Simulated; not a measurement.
**Single-point calculation, with input and output: LiCa6**

LiCa6 (C2/m, 7 atoms in the cell), computed with DFT, PBE, plane waves, PAW, no spin polarisation.

The structure derives from a Materials Project entry.

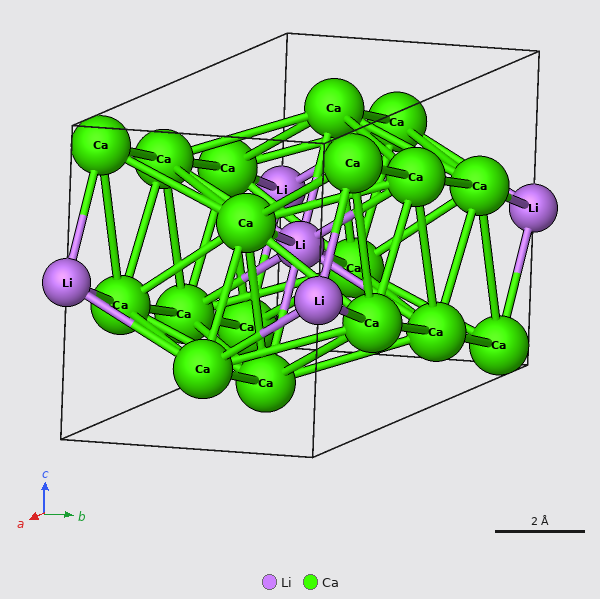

Fig. 1: The input geometry (ball-and-stick view of the cell 2 times as large as that of the calculation, set on its symmetry axes, seen slightly off an axis). An atom can appear more than once, as a periodic image.

### Input file
```yaml
crystal:
  lattice:
    - [-6.1172080162, 5.1902025729, 14.312988259]
    - [3.0586040082, -0.8544151249, 6.3426738682]
    - [3.0586040082, 0.8544151248, -6.3426738682]
  atoms:
    - { symbol: Li, position: [0.5, 0.0, 0.0] }
    - { symbol: Ca, position: [0.3526968089, 0.2586103784, 0.4467832395] }
    - { symbol: Ca, position: [0.8965294317, 0.137942956, 0.6551159074] }
    - { symbol: Ca, position: [0.1034705683, 0.862057044, 0.3448840926] }
    - { symbol: Ca, position: [0.6473031911, 0.7413896216, 0.5532167605] }
    - { symbol: Ca, position: [0.2349112813, 0.5624074525, -0.0925848899] }
    - { symbol: Ca, position: [0.7650887187, 0.4375925475, 0.0925848899] }
basis:
  ecutwfc: 420
  ecutrho_ratio: 12
kpoints:
  mp_grid: { grid: [12, 12, 12] }
hamiltonian:
  xc: pbe
scf:
  occupations: { method: gaussian, width: 0.1 }
output:
  forces: true
  eigenvalues: true
  stress: true
```

Launched with:
```bash
dft run input.yaml --threads 2 --pin off --max-ram 5120MiB --backend cpu --events-out ev --progress --plain --runs-dir out
```

### Log
```
basis.fft_grid_basis auto: the FFT boxes are laid along the combinations [[1, 0, 2], [0, 1, 1], [0, 0, 1]] of the cell's own vectors, 7.088, 6.117 and 7.093 Å long. The dense box has 90×72×90 points. Along the cell's own vectors, as sized, it would have 192×90×90, 2.67 times as many. basis.fft_grid_basis: typed keeps the cell's own vectors: state it where this run's energies or levels are differenced outside the engine with another run's, or held beside a run that keeps those vectors.
Engine: dft, x86_64-unknown-linux-gnu
Pseudopotentials: kind: paw
Pseudopotential: Li, paw, valence charge 3, recommended cutoff 420 eV (normal), Li.paw
Pseudopotential: Ca, paw, valence charge 10, recommended cutoff 420 eV (normal), Ca.paw
Functional definition: PBE
  parameter kappa = 0.804
  parameter beta = 0.06672455060314922
  exchange = pbe_x(kappa = kappa, mu = beta*pi^2/3)
  correlation = pbe_c(beta = beta)
Crystal: 7 atoms, lattice volume = 276.186 Å³
Basis set: ecut = 420 eV, 5411 PW (Γ), FFT grids on a1+2a3, a2+a3, a3, exchange–correlation on 180×144×180 points (8 copies of the dense FFT grid, shifted against one another)
Bands: 39, of which v1, the nominal top of the filled ones, is band 32 counted from 1 (31 counted from 0)
Symmetry: 4 space group operations
Space group: C2/m (ITA 12), of the structure as read, at distance tolerance 6.5e-5 Å
k-points: 476 of 1728
Non-local potential: Li, projectors of the file, l = 0: 3, l = 1: 2, l = 2: 1
Non-local potential: Ca, projectors of the file, l = 0: 3, l = 1: 2, l = 2: 2
PAW form: soft (Blöchl's): semilocal exchange-correlation on the pseudo side does not see the compensation charge
PAW one-centre angular grid: Li, 110 points (default); XC on 64 Gauss nodes
PAW one-centre angular grid: Ca, 110 points (default); XC on 64 Gauss nodes
Initial density: superposition of atomic densities (neutral atoms: chi_scale 0, normalization atom), corrected by the library's trained network
Initial wavefunctions: pseudopotential atomic-orbital guess
Functional: x = pbe(κ = 0.804, μ = 0.2195149727645171), c = pbe(β = 0.06672455060314922)
SCF iter   1: F=—  HF=-11105.666645 eV  |F-HF|=—  |Δ(HF+E_count)|=         —  Δρ=1.37e-3  dr2=2.60e-2  ethr=1.77e-3  ⟨swp⟩=11.3  Hψ=107057  notcnv=0
preconditioner: auto → Kerker (q_TF=auto, 2.133 Å⁻¹)  [metal: Δε(μ)=0.001 eV  Ē_g=2.045 eV  σ=0.100 eV  W_gap=0.00  n_scr=48 (ndim 8)  ℏωp=8.1 eV  f_vac=0.000  D(μ)=9.01/eV (n_scr^D=66)]
SCF iter   2: F=—  HF=-11105.667129 eV  |F-HF|=—  |Δ(HF+E_count)|=   4.84e-4  Δρ=8.00e-4  dr2=9.76e-3  ethr=4.12e-5  ⟨swp⟩=1.9  Hψ=23494  notcnv=0  defer=1
SCF iter   3: F=—  HF=-11105.665821 eV  |F-HF|=—  |Δ(HF+E_count)|=   1.31e-3  Δρ=1.54e-4  dr2=2.38e-4  ethr=1.55e-5  ⟨swp⟩=2.0  Hψ=21022  notcnv=0  defer=1
SCF iter   4: F=—  HF=-11105.665791 eV  |F-HF|=—  |Δ(HF+E_count)|=   3.04e-5  Δρ=6.48e-5  dr2=3.27e-5  ethr=3.78e-7  ⟨swp⟩=2.0  Hψ=21985  notcnv=0  defer=1
SCF iter   5: F=—  HF=-11105.665792 eV  |F-HF|=—  |Δ(HF+E_count)|=   9.22e-7  Δρ=1.50e-5  dr2=1.32e-6  ethr=5.20e-8  ⟨swp⟩=2.0  Hψ=21042  notcnv=0  defer=1
SCF iter   6: F=—  HF=-11105.665791 eV  |F-HF|=—  |Δ(HF+E_count)|=   1.08e-7  Δρ=5.34e-6  dr2=1.93e-7  ethr=2.09e-9  ⟨swp⟩=2.0  Hψ=27142  notcnv=0  defer=1
SCF iter   7: F=-11105.665791 eV  HF=-11105.665791 eV  |F-HF|=1.03e-8  |Δ(HF+E_count)|=   1.38e-8  Δρ=1.33e-6  dr2=1.44e-8  ethr=1.59e-10  ⟨swp⟩=9.6  Hψ=74002  notcnv=0
SCF 1 converged in 7 iterations: F = -11105.665791 eV  dr2 = 1.44e-8
  greatest PAW one-centre occupation: 1.000 electrons in one spin orbital (limit 2), on the Li atom at site 0 (counted from 0), in its partial waves of l = 0
SCF converged after 7 iterations
Free energy (F): -11105.665791 eV
Harris-Foulkes:  -11105.665791 eV  (|F-HF|=1.03e-8)
Internal energy: -11105.619873 eV  (E = F + TS)
E sigma→0 (E₀):  -11105.642832 eV
Entropy (-TS):   -0.045918 eV (-6.560 meV/atom)
Fermi energy:    4.639405 eV
--- Per-component energies (eV) ---
  E_band       = -1154.386559
  E_kinetic    = 1674.121610
  E_local      = -5314.564409  (includes V_loc(G=0)·N_el)
  E_nonlocal   = 348.715756
  E_hartree    = 1782.888902
  E_xc         = -825.226767
  E_vxc        = -1028.988945  (∫ρ·V_xc dr)
  E_paw        = -5170.464883  (= ΣΔE_a)
  E_vpaw       = -399.444977  (= ΣTr[D̂ρ^β])
  E_aug_tail   = -0.000000  (compensation charges beyond the density's cutoff)
  E_ewald      = -3601.090084
  E_smearing   = -0.045918  (= −TS)
  E_closure    = 0.000000  (closes the sum)
  Σ components = -11105.665791   (vs F -11105.665791, Δ=0.00e0)
--- Forces (eV/Å), atoms counted from 1 ---
  atom   1  Li     0.00000000    -0.00000000     0.00000000
  atom   2  Ca     0.00000000     0.00184943     0.00953102
  atom   3  Ca    -0.00000000    -0.00351659    -0.00348816
  atom   4  Ca     0.00000000     0.00351659     0.00348816
  atom   5  Ca    -0.00000000    -0.00184943    -0.00953102
  atom   6  Ca     0.00000000     0.01712297     0.01261311
  atom   7  Ca    -0.00000000    -0.01712297    -0.01261311
  max |Σ_I F_I| component: 3.47e-18 eV/Å
--- Stress (GPa, compression-positive) ---
       -0.000635       0.000000       0.000000
        0.000000       0.022010       0.022447
        0.000000       0.022447      -0.023856
  P = ⅓ Tr σ = -0.0008 GPa (-0.008 kbar)
--- Band table (eV; the first three rows and the last of 476) ---
  k-point 0: bands = ["-42.0109", "-37.4923", "-37.4868", "-37.4457", "-37.4397", "-37.3964", "-37.3882", "-18.5145", "-18.5000", "-18.4886", "-18.4834", "-18.4786", "-18.4564", "-18.4538", "-18.4493", "-18.4471", "-18.4453", "-18.4308", "-18.4029", "-18.3873", "-18.3798", "-18.3722", "-18.3682", "-18.3474", "-18.3350", "0.6131", "3.3672", "3.6751", "3.9727", "4.0506", "4.5135", "4.5914", "4.8455", "4.8768", "4.8999", "5.2619", "5.4531", "5.4650", "5.6726"]
  k-point 1: bands = ["-42.0109", "-37.4919", "-37.4871", "-37.4455", "-37.4398", "-37.3965", "-37.3882", "-18.5148", "-18.5007", "-18.4889", "-18.4824", "-18.4739", "-18.4617", "-18.4532", "-18.4505", "-18.4438", "-18.4425", "-18.4313", "-18.4026", "-18.3870", "-18.3819", "-18.3713", "-18.3683", "-18.3504", "-18.3356", "0.7509", "2.7473", "3.7833", "4.2275", "4.3317", "4.3614", "4.5162", "4.8682", "4.9434", "5.0336", "5.1939", "5.2346", "5.3834", "5.8436"]
  k-point 2: bands = ["-42.0109", "-37.4908", "-37.4880", "-37.4451", "-37.4399", "-37.3965", "-37.3885", "-18.5171", "-18.4989", "-18.4879", "-18.4813", "-18.4723", "-18.4631", "-18.4558", "-18.4465", "-18.4414", "-18.4373", "-18.4298", "-18.4005", "-18.3961", "-18.3841", "-18.3705", "-18.3690", "-18.3529", "-18.3366", "1.1542", "2.1310", "3.7249", "3.9665", "4.4513", "4.6077", "4.6887", "4.7367", "4.8110", "4.9493", "4.9629", "5.3597", "5.4615", "6.0610"]
  k-point 475: bands = ["-42.0109", "-37.4897", "-37.4889", "-37.4446", "-37.4408", "-37.3974", "-37.3876", "-18.4948", "-18.4944", "-18.4886", "-18.4885", "-18.4708", "-18.4653", "-18.4570", "-18.4508", "-18.4451", "-18.4360", "-18.4249", "-18.4121", "-18.3911", "-18.3872", "-18.3735", "-18.3727", "-18.3549", "-18.3337", "2.0869", "2.2966", "2.4140", "2.6597", "4.4413", "4.5913", "4.6053", "4.7868", "4.9935", "5.0485", "5.2490", "5.7541", "5.8305", "5.9854"]
```

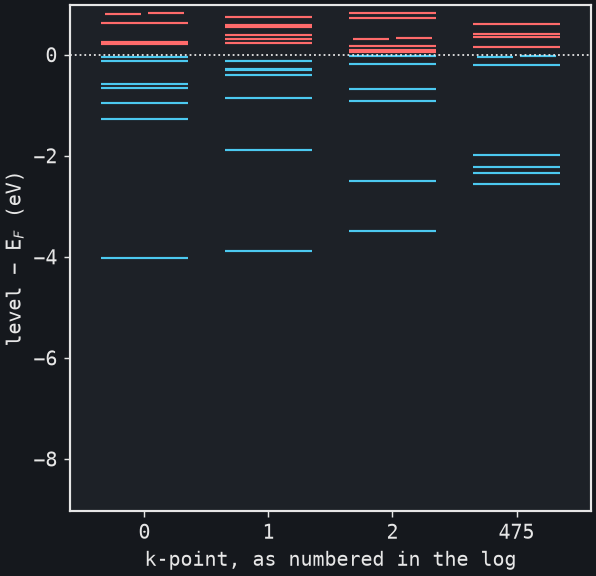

Fig. 2: Kohn–Sham levels near the Fermi level (dotted) at the few k-points that the log prints; levels within 0.02 eV of each other stand side by side. The system is metallic on the full mesh.

### Key numbers

```json
{"quantity": "outcome", "value": "converged"}
{"quantity": "space group (tolerance 0.01 Å)", "value": "C2/m (12)"}
{"quantity": "electrons treated", "value": "63"}
{"quantity": "free energy", "value": "−11105.6658 eV"}
{"quantity": "Fermi energy", "value": "4.639 eV"}
{"quantity": "gap on the k-point mesh", "value": "none (metallic)"}
{"quantity": "pressure", "value": "0.00 GPa"}
{"quantity": "largest force (length of the vector)", "value": "0.021 eV/Å"}
{"quantity": "hardware", "value": "2 threads of AMD EPYC (Zen 3), 24 GiB of memory available, shared host"}
{"quantity": "wall time", "value": "88 s (CPU time 2.9 min)"}
{"quantity": "peak memory", "value": "3.3 GiB"}
```

Settings chosen away from the usual ones: kpoints.mp_grid.grid set to [12, 12, 12] (from [10, 10, 10]); basis.ecutrho_ratio set to 12.
